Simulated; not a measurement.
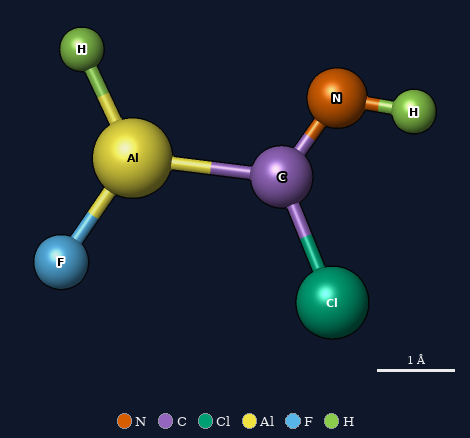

Figure 1. The structure as given in the input (ball-and-stick view, seen on its broad side). Sticks mark near contacts. Bond lengths as drawn: Al–C 1.97 Å, Al–F 1.64 Å, Al–H 1.57 Å, C–Cl 1.78 Å, C–N 1.25 Å and H–N 1.02 Å.

## Molecular dynamics, with input and output: CH2AlClFN (part 1 of 2)

- system: CH2AlClFN, SMILES N=[C](Cl)[AlH][F]
- method: RKS revPBE-d3bjatm/6-31G*

The geometry comes from this level: PBE0-D4/def2-TZVP.

Input file
```yaml
crystal:
  periodic: [false, false, false]
  atoms:
    - {symbol: N, position_ang: [0.950957, -0.948755, 0.883738]}
    - {symbol: C, position_ang: [-0.076212, -0.313272, 0.548699]}
    - {symbol: Cl, position_ang: [-1.562004, -0.303738, 1.528962]}
    - {symbol: Al, position_ang: [-0.013660, 0.702800, -1.138358]}
    - {symbol: F, position_ang: [-1.395679, 1.445310, -1.627141]}
    - {symbol: H, position_ang: [0.871063, -1.464782, 1.762798]}
    - {symbol: H, position_ang: [1.286735, 0.814436, -2.004398]}
basis:
  gaussian: {orbitals: "6-31G*"}
hamiltonian: {xc: {name: revPBE}, dispersion: d3bjatm}
md: {timestep: 1 fs, n_steps: 20, ensemble: nve, temperature: 300, initial_velocities: maxwell_boltzmann, seed: 422}
```

Machine: 2 threads of INTEL XEON PLATINUM @ 2.10GHz, 23 GiB of memory available, shared host.

Launched with:
```bash
dft run in.yaml --threads 2 --pin off --events-out ev --progress --plain --max-ram 4352MiB
```

Log
```
Functional definition: revPBE
  name "revPBE"
  cite "Zhang & Yang, Phys. Rev. Lett. 80, 890 (1998) doi:10.1103/PhysRevLett.80.890"
  cite "Perdew, Burke & Ernzerhof, Phys. Rev. Lett. 77, 3865 (1996) doi:10.1103/PhysRevLett.77.3865"
  parameter kappa = 1.245
  parameter beta = 0.06672455060314922
  exchange = pbe_x(kappa = kappa, mu = beta*pi^2/3)
  correlation = pbe_c(beta = beta)
986 factors; their error is unknown
mean field evaluation 1: about -24382.6372 eV, gradient 6.4e1 eV
mean field evaluation 2: about -24335.3813 eV, gradient 1.5e2 eV
mean field evaluation 4: about -24390.2608 eV, gradient 1.9e1 eV
mean field evaluation 8: about -24390.9926 eV, gradient 1.8e-1 eV
mean field evaluation 16: about -24390.9449 eV, gradient 4.8e-4 eV
mean field -24390.94488833 eV, -896.3506918697 hartree, gradient 1.8e-5 eV, S^2 0.000000; 0 other end points of the search recorded, 0 dependent functions left out
the calculation of the forces begins
reference -24390.94494347 eV, -896.3506938961 hartree; 27, 27 occupied and 60, 60 virtual orbitals, 986 factors
md step     0: t =     0.00 fs  T =   300.0 K  F+E_penalty+E_count = -24391.31192060 eV  E_kin = 0.193890 eV  conserved = -24391.11803060 eV  (28 SCF iters)
these checks for a lower state are left out or cut short: starts, cluster_reference, orbital_swaps, neighbouring_geometries, increment
986 factors; their error is unknown
mean field -24390.92645881 eV, -896.3500145976 hartree, gradient 9.3e-6 eV, S^2 0.000000; 0 other end points of the search recorded, 0 dependent functions left out
[... from here on the field's lines of each further geometry are left out, up to the last ...]
md step     1: t =     1.00 fs  T =   273.7 K  F+E_penalty+E_count = -24391.29316556 eV  E_kin = 0.176874 eV  conserved = -24391.11629172 eV  (32 SCF iters, 3 dispersion substeps)
md step     2: t =     2.00 fs  T =   252.3 K  F+E_penalty+E_count = -24391.27847495 eV  E_kin = 0.163058 eV  conserved = -24391.11541685 eV  (32 SCF iters, 3 dispersion substeps)
md step     3: t =     3.00 fs  T =   252.7 K  F+E_penalty+E_count = -24391.28000060 eV  E_kin = 0.163335 eV  conserved = -24391.11666590 eV  (32 SCF iters, 3 dispersion substeps)
md step     4: t =     4.00 fs  T =   253.5 K  F+E_penalty+E_count = -24391.28115945 eV  E_kin = 0.163835 eV  conserved = -24391.11732476 eV  (32 SCF iters, 3 dispersion substeps)
md step     5: t =     5.00 fs  T =   240.5 K  F+E_penalty+E_count = -24391.27187674 eV  E_kin = 0.155436 eV  conserved = -24391.11644069 eV  (32 SCF iters, 3 dispersion substeps)
md step     6: t =     6.00 fs  T =   229.8 K  F+E_penalty+E_count = -24391.26402848 eV  E_kin = 0.148539 eV  conserved = -24391.11548930 eV  (33 SCF iters, 3 dispersion substeps)
md step     7: t =     7.00 fs  T =   241.3 K  F+E_penalty+E_count = -24391.27157623 eV  E_kin = 0.155976 eV  conserved = -24391.11559989 eV  (33 SCF iters, 3 dispersion substeps)
md step     8: t =     8.00 fs  T =   272.2 K  F+E_penalty+E_count = -24391.29269964 eV  E_kin = 0.175903 eV  conserved = -24391.11679640 eV  (32 SCF iters, 3 dispersion substeps)
md step     9: t =     9.00 fs  T =   295.8 K  F+E_penalty+E_count = -24391.30926645 eV  E_kin = 0.191204 eV  conserved = -24391.11806232 eV  (32 SCF iters, 3 dispersion substeps)
md step    10: t =    10.00 fs  T =   287.1 K  F+E_penalty+E_count = -24391.30335874 eV  E_kin = 0.185573 eV  conserved = -24391.11778610 eV  (32 SCF iters, 3 dispersion substeps)
md step    11: t =    11.00 fs  T =   254.3 K  F+E_penalty+E_count = -24391.28041306 eV  E_kin = 0.164372 eV  conserved = -24391.11604121 eV  (32 SCF iters, 3 dispersion substeps)
md step    12: t =    12.00 fs  T =   232.1 K  F+E_penalty+E_count = -24391.26557180 eV  E_kin = 0.150026 eV  conserved = -24391.11554610 eV  (33 SCF iters, 3 dispersion substeps)
md step    13: t =    13.00 fs  T =   231.7 K  F+E_penalty+E_count = -24391.26645428 eV  E_kin = 0.149748 eV  conserved = -24391.11670667 eV  (32 SCF iters, 3 dispersion substeps)
md step    14: t =    14.00 fs  T =   232.3 K  F+E_penalty+E_count = -24391.26726929 eV  E_kin = 0.150162 eV  conserved = -24391.11710684 eV  (32 SCF iters, 3 dispersion substeps)
md step    15: t =    15.00 fs  T =   223.6 K  F+E_penalty+E_count = -24391.26096031 eV  E_kin = 0.144516 eV  conserved = -24391.11644414 eV  (32 SCF iters, 3 dispersion substeps)
md step    16: t =    16.00 fs  T =   216.7 K  F+E_penalty+E_count = -24391.25605032 eV  E_kin = 0.140078 eV  conserved = -24391.11597223 eV  (32 SCF iters, 3 dispersion substeps)
md step    17: t =    17.00 fs  T =   221.3 K  F+E_penalty+E_count = -24391.25933147 eV  E_kin = 0.143009 eV  conserved = -24391.11632224 eV  (30 SCF iters, 3 dispersion substeps)
md step    18: t =    18.00 fs  T =   228.9 K  F+E_penalty+E_count = -24391.26525601 eV  E_kin = 0.147952 eV  conserved = -24391.11730415 eV  (32 SCF iters, 3 dispersion substeps)
md step    19: t =    19.00 fs  T =   217.8 K  F+E_penalty+E_count = -24391.25880969 eV  E_kin = 0.140771 eV  conserved = -24391.11803851 eV  (32 SCF iters, 3 dispersion substeps)
the calculation of the forces begins
reference -24390.87009048 eV, -896.3479430997 hartree; 27, 27 occupied and 60, 60 virtual orbitals, 986 factors
986 factors; their error is unknown
mean field evaluation 192: about -24390.9169 eV, gradient 4.1e-2 eV
mean field -24390.87003531 eV, -896.3479410720 hartree, gradient 2.0e-5 eV, S^2 0.000000; 1 other end points of the search recorded, 0 dependent functions left out
the calculation of the forces begins
reference -24390.87009048 eV, -896.3479430997 hartree; 27, 27 occupied and 60, 60 virtual orbitals, 986 factors
md step    20: t =    20.00 fs  T =   174.5 K  F+E_penalty+E_count = -24391.23003817 eV  E_kin = 0.112807 eV  conserved = -24391.11723155 eV  (29 SCF iters, 3 dispersion substeps)
```

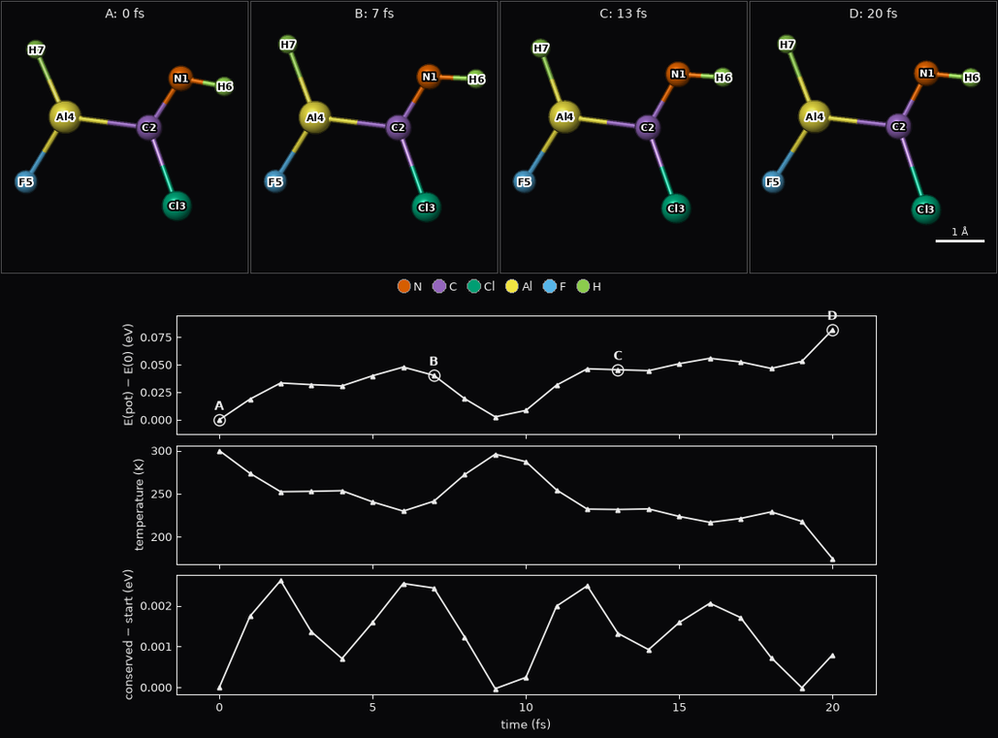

Figure 2. Frames of the molecular dynamics (ball-and-stick, seen at a tilt) above the curves, on which the letters mark them. The trajectory kept here has 21 frames over 20 fs. The temperature starts at 300 K, ranges from 175 to 300 K and averages 229 K over the second half. The potential energy ends 0.082 eV above its first value. The conserved quantity stays within 0.0026 eV. After an unweighted best fit of the last frame on the first, the root-mean-square displacement is 0.12 Å.

```
Total energy: -24391.23009334 eV, -896.3611729608 hartree
Atom 0 at     1.040307    -0.954850     0.760841 Å, force    -0.175171    -0.233322     0.557336 eV/Å
Atom 1 at    -0.037867    -0.326220     0.571721 Å, force    -0.877775     0.738834    -0.744076 eV/Å
Atom 2 at    -1.628715    -0.292067     1.573014 Å, force     0.773805    -0.297802    -0.013429 eV/Å
Atom 3 at     0.006630     0.700535    -1.101650 Å, force    -0.114795     0.646637    -0.714703 eV/Å
Atom 4 at    -1.406460     1.441164    -1.684775 Å, force     0.646384    -0.338175     0.205268 eV/Å
Atom 5 at     1.022390    -1.517997     1.612683 Å, force     0.295913    -0.528469     0.570986 eV/Å
Atom 6 at     1.443151     0.834938    -1.866420 Å, force    -0.548360     0.012297     0.138617 eV/Å
Dipole moment:     0.291368    -0.168472     0.073917 e Å
```

Trajectory as extended XYZ (Å, eV, eV/Å), 21 frames, from step=0 to step=20
```
7
Properties=species:S:1:pos:R:3:forces:R:3 step=0 time_fs=0.0 energy=-24391.31192 temperature=300.0
N     0.9510   -0.9488    0.8837    1.4480  -0.5513  -0.0911
C    -0.0762   -0.3133    0.5487   -0.5785   0.5950  -0.5590
Cl   -1.5620   -0.3037    1.5290   -0.8621   0.0606   0.4774
Al   -0.0137    0.7028   -1.1384    0.4607  -0.2470   0.1685
F    -1.3957    1.4453   -1.6271   -0.7389   0.4077  -0.2815
H     0.8711   -1.4648    1.7628   -0.0016  -0.2891   0.4690
H     1.2867    0.8144   -2.0044    0.2722   0.0241  -0.1833
7
Properties=species:S:1:pos:R:3:forces:R:3 step=1 time_fs=1.0 energy=-24391.29317 temperature=273.7
N     0.9519   -0.9473    0.8781    1.6948  -0.3153  -0.6671
C    -0.0734   -0.3142    0.5498   -0.8109   0.7368  -0.6189
Cl   -1.5645   -0.3030    1.5304   -0.8172   0.0351   0.4787
Al   -0.0158    0.7030   -1.1360    0.8445  -0.2714   0.0420
F    -1.3932    1.4434   -1.6286   -0.8284   0.4587  -0.3289
H     0.8946   -1.4686    1.7352   -0.0691  -0.6564   1.1161
H     1.3155    0.8113   -1.9981   -0.0136   0.0125  -0.0218
7
Properties=species:S:1:pos:R:3:forces:R:3 step=2 time_fs=2.0 energy=-24391.27847 temperature=252.3
N     0.9541   -0.9460    0.8719    1.8037  -0.2898  -0.8089
C    -0.0713   -0.3145    0.5504   -0.9525   0.7925  -0.6008
Cl   -1.5673   -0.3022    1.5320   -0.7627   0.0132   0.4680
Al   -0.0176    0.7031   -1.1336    1.1879  -0.2838  -0.0788
F    -1.3911    1.4417   -1.6302   -0.8965   0.4976  -0.3680
H     0.9174   -1.4788    1.7183   -0.1014  -0.7336   1.2693
H     1.3442    0.8082   -1.9920   -0.2786   0.0039   0.1191
7
Properties=species:S:1:pos:R:3:forces:R:3 step=3 time_fs=3.0 energy=-24391.28000 temperature=252.7
N     0.9574   -0.9449    0.8652    1.7965  -0.5560  -0.4268
C    -0.0700   -0.3141    0.5506   -0.9950   0.7569  -0.5053
Cl   -1.5702   -0.3014    1.5336   -0.6976  -0.0050   0.4452
Al   -0.0190    0.7031   -1.1313    1.4597  -0.2840  -0.1808
F    -1.3895    1.4403   -1.6319   -0.9389   0.5221  -0.3965
H     0.9393   -1.4960    1.7136   -0.1295  -0.4338   0.8396
H     1.3702    0.8052   -1.9847   -0.4951  -0.0003   0.2246
7
Properties=species:S:1:pos:R:3:forces:R:3 step=4 time_fs=4.0 energy=-24391.28116 temperature=253.5
N     0.9620   -0.9442    0.8583    1.6844  -0.9355   0.1826
C    -0.0694   -0.3132    0.5503   -0.9246   0.6305  -0.3454
Cl   -1.5734   -0.3006    1.5355   -0.6213  -0.0207   0.4125
Al   -0.0199    0.7031   -1.1290    1.6424  -0.2712  -0.2589
F    -1.3884    1.4391   -1.6339   -0.9529   0.5306  -0.4129
H     0.9599   -1.5173    1.7169   -0.1795   0.0660   0.1336
H     1.3914    0.8021   -1.9753   -0.6486   0.0003   0.2885
```

Cost: the run behind this (7 atoms in its input) took 20 s (wall time) on 2 threads of Intel Xeon Platinum 8581C. The machine was shared with other jobs. The program was a development build.
